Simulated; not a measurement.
# H_N (0) in a 72-atom cell of AlGaN2 (P3m1), part 2 of 2

One charge state (0) of a hydrogen on a lattice site in AlGaN2 (P3m1), run in a cell of 72 host atoms with 1 N taken out and 1 H put in.

Plane-wave PAW DFT, PBEsol; relaxation and single points of a defect supercell.

So far: Set-up; Relaxing the atoms, PBEsol.

## 2. Relaxing the atoms, PBEsol (continued)

Level of this step: plane-wave PAW DFT, PBEsol; relaxation of all atoms of a defect supercell.

The steps of the relaxation:

| step | energy less that of the first step (eV) | largest force component (eV/Å) |
| --- | --- | --- |
| 1 | 0.0000 | 1.6321 |
| 2 | -1.4033 | 0.9799 |
| 3 | -2.0408 | 0.8511 |
| 4 | -2.3740 | 1.1533 |
| 5 | -2.7296 | 1.1198 |
| 6 | -3.0373 | 0.5902 |
| 7 | -3.1864 | 0.2632 |
| 8 | -3.2598 | 0.1943 |
| 9 | -3.3177 | 0.2564 |
| 10 | -3.3712 | 0.2711 |
| 11 | -3.3999 | 0.2073 |
| 12 | -3.4118 | 0.0705 |
| 13 | -3.4141 | 0.0516 |
| 14 | -3.4144 | 0.0252 |
| 15 | -3.4145 | 0.0098 |

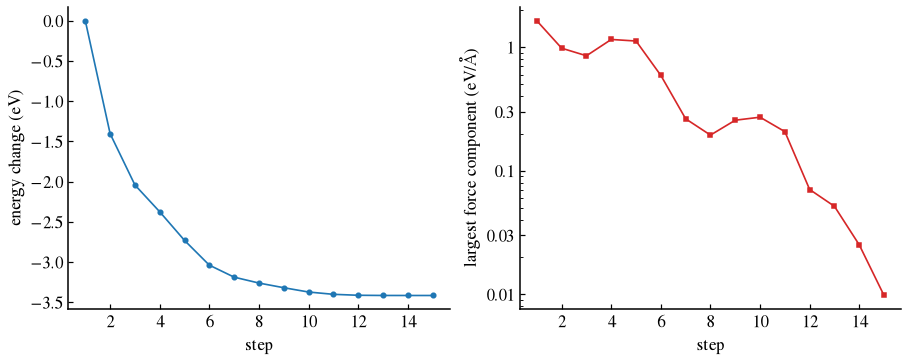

Energy and largest force along the relaxation.

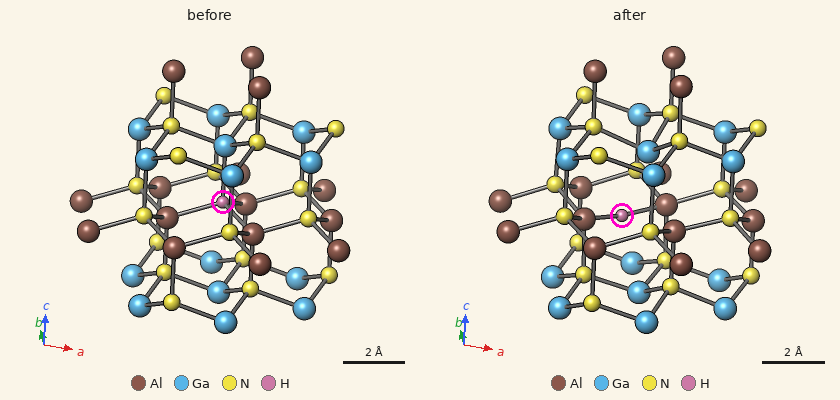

Before and after: the atoms that start within 5 Å of the centre. H39, which moves most, is ringed if it is among them.

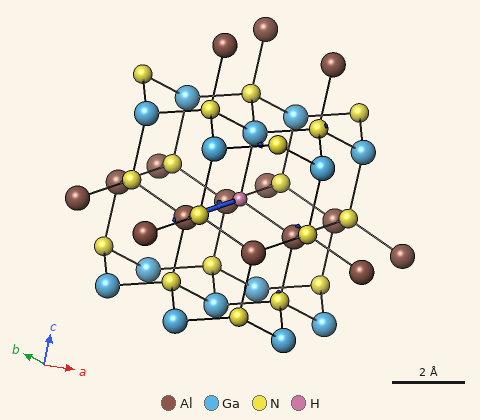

Displacements in the relaxation from the typed sites near the centre, scaled, the mean shift taken out; the longest in the cell stands for 1.44 Å.

The atoms that moved most (Å, from the sites as typed, ahead of the random displacement, the mean shift of all atoms taken out):

| atom | dx | dy | dz | length |
| --- | --- | --- | --- | --- |
| H39 | -1.033 | 0.596 | -0.805 | 1.439 |
| Ga38 | 0.120 | -0.067 | -0.166 | 0.216 |
| Al57 | 0.014 | -0.008 | 0.131 | 0.132 |
| Al33 | -0.117 | 0.001 | -0.052 | 0.127 |
| Al65 | -0.058 | 0.100 | -0.051 | 0.126 |
| N60 | -0.033 | 0.018 | 0.103 | 0.110 |
| N64 | 0.065 | -0.038 | 0.058 | 0.096 |
| N15 | -0.058 | -0.016 | 0.046 | 0.075 |

The largest force component ends at 0.0098 eV/Å, within the tolerance of 0.02 eV/Å. The energy fell by 3.41 eV, counted from the randomly displaced start.

Neighbours of H39 at the end:

| atom | distance (Å) |
| --- | --- |
| Al33 | 1.651 |
| Al65 | 1.651 |
| N36 | 2.371 |
| N68 | 2.371 |
| N15 | 2.411 |
| N47 | 2.411 |
| Al41 | 2.419 |
| Ga34 | 2.589 |

## 3. Single point

The relaxed structure is kept and the sampling changed to a 2×2×2 shifted mesh. This run also reports how far each state near the gap is spread.

The sampling is now a 2×2×2 shifted mesh.

q0.point/input.yaml reads:

```yaml
crystal:
  checkpoint: "../q0.relax.run"
  host: checkpoint
basis:
  ecutwfc: 420
  xc_grid: 2
hamiltonian:
  xc: pbesol
kpoints:
  mp_grid: { grid: [2, 2, 2], shift: [0.5, 0.5, 0.5] }
scf:
  occupations: { method: fermi_dirac, width: 0.01 }
  max_iter: 60
output:
  forces: true
  eigenvalues: true
  charged_corrections:
    epsilon: [5.11, 5.11, 5.28]
    static_epsilon: [9.11, 9.11, 10.27]
    defect_position: [0.555556, 0.444444, 0.55628]
  eigenstates: { localisation: true }
  populations: true
  band_densities: [{ bands: [v1, v1] }, { bands: [c1, c1] }]
  write_density: true
  write_potential: true
  volumetric_format: npy
  elf: true
checkpoint:
  read: "../q0.relax.run"
  write: "../q0.point.run"
  compress: false
  write_wavefunctions: false
  write_every: 100000
```

Run with:

```
$ dft run input.yaml --threads 4 --pin off --max-ram 7536MiB --backend cpu --events-out ev --progress --plain --runs-dir out
```

Numbers of over 12 decimals in the logs are rounded to 6 here.

Output:

```text
[...]
crystal.checkpoint: the structure is that of <dir>, a `relax` run, at its step 15: its result, under pbesol at a charge of 0 e; 72 atoms read, 0 with a starting moment; crystal.structure_sha256 for this input is
[...]
Crystal: 72 atoms, lattice volume = 786.622 Å³
Basis set: ecut = 420 eV, 15335 PW (Γ), exchange–correlation on 128×128×144 points (8 copies of the dense FFT grid, shifted against one another)
Bands: 304, of which v1, the nominal top of the filled ones, is band 232 counted from 1 (231 counted from 0)
Symmetry: 1 space group operations
[...]
k-points: 4 of 8 (time reversal used)
[...]
iter 1 solved again at ethr=7.39e-6 eV; its pass at ethr=3.10e-3 eV (dr2=3.43e-2 eV) is discarded
[...]
SCF iter   7: F=-90150.102863 eV  HF=-90150.102863 eV  |F-HF|=2.13e-8  |Δ(HF+E_count)|=   1.32e-8  Δρ=1.48e-6  dr2=1.74e-8  ethr=2.16e-11  ⟨swp⟩=11.2  Hψ=7138  notcnv=0
SCF 1 converged in 7 iterations: F = -90150.102863 eV  dr2 = 1.74e-8
[...]
SCF converged after 7 iterations
Free energy (F): -90150.102863 eV
[...]
Internal energy: -90150.102863 eV  (E = F + TS)
E sigma→0 (E₀):  -90150.102863 eV
Fermi energy:    10.511802 eV
[...]
--- Forces (eV/Å), atoms counted from 1 ---
  atom   1  Al    -0.05986194     0.03531286    -0.05883194
  atom   2  Ga    -0.00509029    -0.01127531     0.00066718
  [... 4 atoms left out ...]
  atom   7  N      0.03909020    -0.01822142     0.03525709
  [... 25 atoms left out ...]
  atom  33  Al     0.02484445     0.06551135    -0.02974162
  atom  34  Ga     0.01115995    -0.00631239     0.02127386
  [... 1 atom left out ...]
  atom  36  N     -0.00079810    -0.00038775     0.03104349
  [... 1 atom left out ...]
  atom  38  Ga    -0.03588799     0.00824968     0.03755776
  atom  39  H     -0.01269373     0.00663541    -0.03454123
  [... 17 atoms left out ...]
  atom  57  Al     0.01396487    -0.01411658    -0.03862865
  [... 2 atoms left out ...]
  atom  60  N     -0.00129049     0.00252741     0.02493176
  [... 4 atoms left out ...]
  atom  65  Al    -0.04520220    -0.05456555    -0.03346934
  [... 2 atoms left out ...]
  atom  68  N     -0.00583983     0.00725934     0.03860460
  [... 4 atoms left out ...]
  max |Σ_I F_I| component: 1.24e-4 eV/Å
--- Band table (eV) ---
[...]
[... further k-points left out ...]
--- Löwdin populations: 72 sites ---
  site symbol       q [e]
     0     Al      1.9111
     1     Ga     12.2723
  [... 4 atoms left out ...]
     6      N      5.9182
  [... 25 atoms left out ...]
    32     Al      1.9906
    33     Ga     12.2719
  [... 1 atom left out ...]
    35      N      5.7899
  [... 1 atom left out ...]
    37     Ga     12.6211
    38      H      1.2449
  [... 17 atoms left out ...]
    56     Al      2.1325
  [... 2 atoms left out ...]
    59      N      5.7713
  [... 4 atoms left out ...]
    64     Al      1.9912
  [... 2 atoms left out ...]
    67      N      5.7898
  [... 4 atoms left out ...]
  spilling = 0.003879 (of n_electrons = 464.000000)
--- Band densities, each state counted as filled ---
  window                                       electrons  max residual (eV)  cut levels
  bands: [v1, v1]                               2.000000             2.4e-9           0
  bands: [c1, c1]                               2.000000             2.0e-4           0
```

Run time: 79 s. Hardware: 4 threads of Arm Neoverse V2, shared host; peak memory 4.3 GiB; 5.1 min of CPU time.

Under PBEsol at a 2×2×2 shifted mesh the largest force component on this structure is 0.07 eV/Å.

From eigenstates.tsv, first k-point; energies on the run's zero. The participation number counts the atoms that a state is spread over, of 72; bands count from 0.

| spin | band | energy (eV) | occupation | participation | largest share on | share |
| --- | --- | --- | --- | --- | --- | --- |
| both | 226 | 7.785 | 2.00 | 39.3 | N52 | 0.05 |
| both | 227 | 7.804 | 2.00 | 38.4 | N28 | 0.05 |
| both | 228 | 7.848 | 2.00 | 31.3 | N64 | 0.08 |
| both | 229 | 7.946 | 2.00 | 38.5 | N24 | 0.05 |
| both | 230 | 8.057 | 2.00 | 37.7 | N48 | 0.05 |
| both | 231 | 9.340 | 2.00 | 10.4 | Ga38 | 0.20 |
| both | 232 | 11.684 | 0.00 | 15.1 | Al33 | 0.14 |
| both | 233 | 11.984 | 0.00 | 15.3 | Al57 | 0.17 |
| both | 234 | 12.655 | 0.00 | 64.3 | N12 | 0.03 |
| both | 235 | 12.887 | 0.00 | 62.7 | Al57 | 0.03 |
| both | 236 | 13.047 | 0.00 | 67.0 | Ga38 | 0.03 |

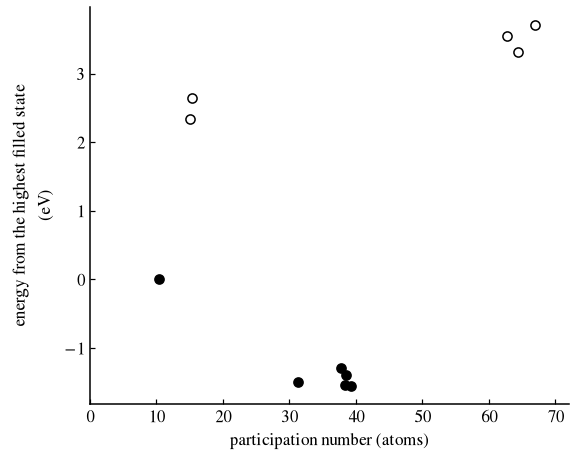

States next to the filling edge at the first k-point: energy against spread. Filled marks are occupied, open marks empty.

Under PBEsol at the first k-point of a 2×2×2 shifted mesh, the highest filled state is spread over 10 of 72 atoms, and the lowest empty one, 2.34 eV above it, is spread over 15 of 72 atoms.

Löwdin populations of the atoms near the centre, and their excess over far atoms of the same element, which can also hold differences between inequivalent host sites (the log counts sites from 0):

| atom | distance from the centre (Å) | electrons | excess |
| --- | --- | --- | --- |
| H39 | 1.44 | 1.245 | - |
| Ga38 | 1.80 | 12.621 | 0.352 |
| Al57 | 1.89 | 2.132 | 0.219 |
| Al65 | 2.02 | 1.991 | 0.078 |
| Al33 | 2.02 | 1.991 | 0.077 |
| N60 | 2.96 | 5.771 | -0.094 |
| Ga34 | 3.11 | 12.272 | 0.002 |
| N68 | 3.12 | 5.790 | -0.076 |

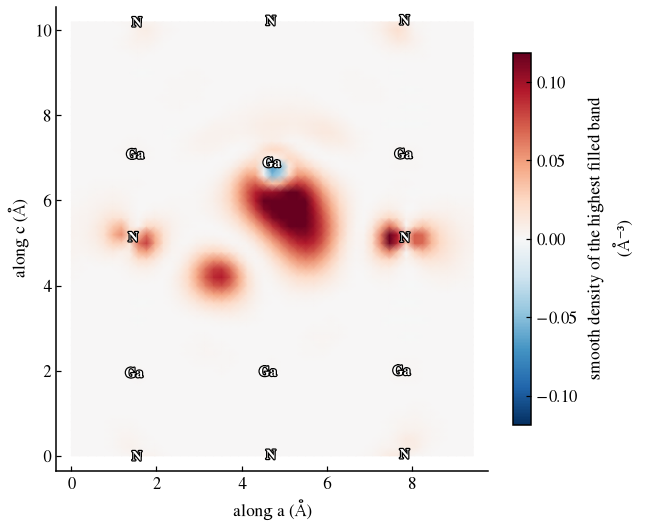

Smooth density of the highest filled band in the ac plane at fractional y = 0.444, through the centre, with atoms of Ga and N within 0.45 Å of it.

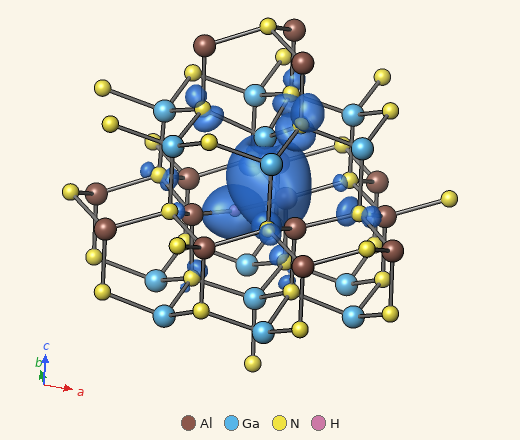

Surfaces of smooth density of the highest filled band = ±0.034 Å⁻³, which hold about 50 % of the integral of its size. The two colours are the two signs. Atoms within 5.5 Å of the centre are drawn.

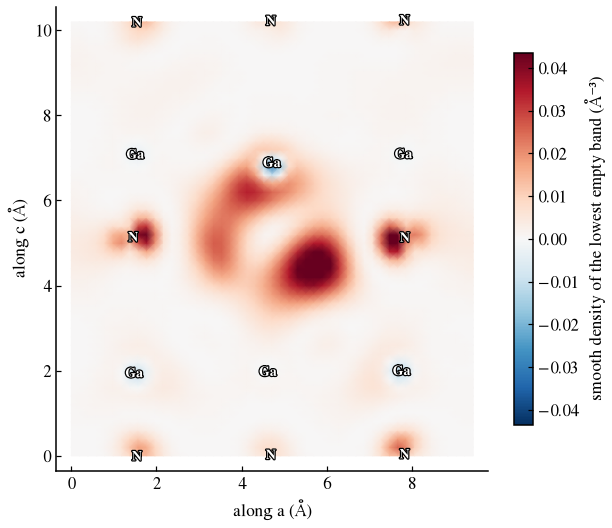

Smooth density of the lowest empty band in the ac plane at fractional y = 0.444, through the centre, with atoms of Ga and N within 0.45 Å of it.

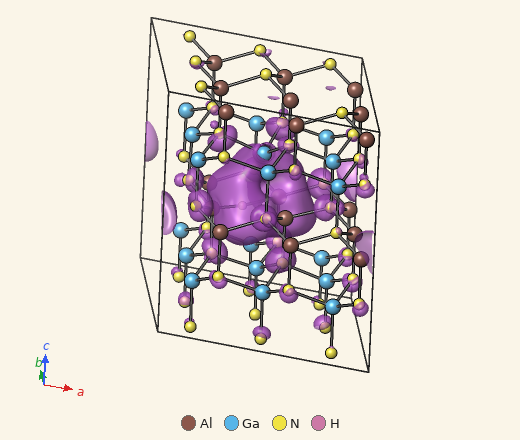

Surfaces of smooth density of the lowest empty band = ±0.011 Å⁻³, which hold about 50 % of the integral of its size. The two colours are the two signs.

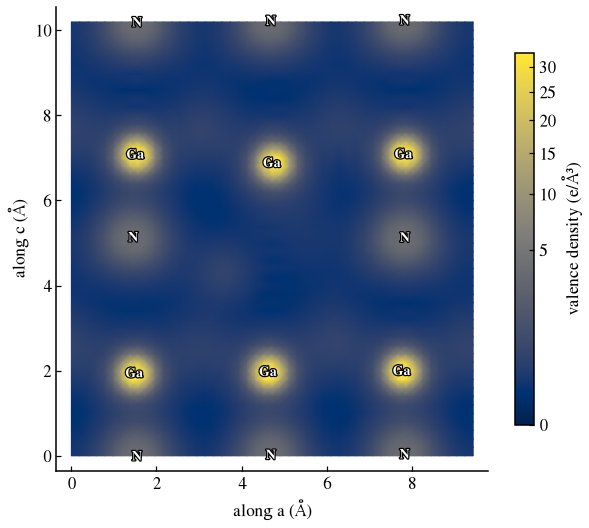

Valence density in the ac plane at fractional y = 0.444, through the centre, with atoms of Ga and N within 0.45 Å of it. It is the smooth field of the valence electrons, not physical close to the nuclei. The colour scale is stretched toward low values.

From the caveats of place-levels on the PBEsol run of this state at a 2×2×2 shifted mesh, each cut to its opening words:

- charge 0: its displacements don't fall off away from the defect: farther atoms stand 0.021 Å off the host's places

## 4. Results

```yaml
charge: 0
total_moment: none, the run has no spin polarisation
energy_gained_in_the_first_finished_relaxation_of_this_state_as_set_up: 3.41 eV, from the randomly displaced start
largest_displacement_from_the_ideal_sites: 1.44 Å
neighbours_of_h39: Al 1.65, Al 1.65, N 2.37, N 2.37, N 2.41, N 2.41, Al 2.42 Å
move_of_h39_off_its_site: 1.44 Å
highest_filled_state_at_the_first_k_point: spread over 10 of 72 atoms
lowest_empty_state_at_the_first_k_point: 2.34 eV above it, spread over 15 of 72 atoms
```

What this shows: At charge 0 the cell relaxes by 3.41 eV from its start (a figure that depends in part on that start) in its first finished relaxation; after the last one (PBEsol) atoms stand up to 1.44 Å from the ideal sites; at the first k-point the highest filled state is spread over 10 of 72 atoms and the lowest empty one lies 2.34 eV above it. place-levels (PBEsol) holds charge 0 at 0 μB, and puts (+1/0) at 1.46 eV (no change of the lowest state) and (0/−1) at 3.18 eV (with band filling) above the valence top, with a gap of 2.82 eV. The energy fell by 3.415 eV from the randomly displaced start; against the sites as typed, H39 ends farthest off, by 1.44 Å, once the mean shift is taken out. H39 ends 1.44 Å from where it was put, so the defect's name tells the start alone. Keep in mind: PBEsol makes the gap too small and tends to spread out bound carriers.

[Logs are printed without paths, hosts, clocks, repeated set-up lines and the standing remarks that a program may print on its own settings, such as how far it seeks lower states.]

[Hosts, paths, dates, database ids (printed as entryN), source tags and the programs' standing remarks are cut or masked in the printed files.]

[A defect's name tells the site on which it was built; relaxed atoms can leave that site.]

[For some hosts the program warned that the k-mesh of the response run may be too coarse for force constants and the static dielectric constant; such warnings are not shown here.]
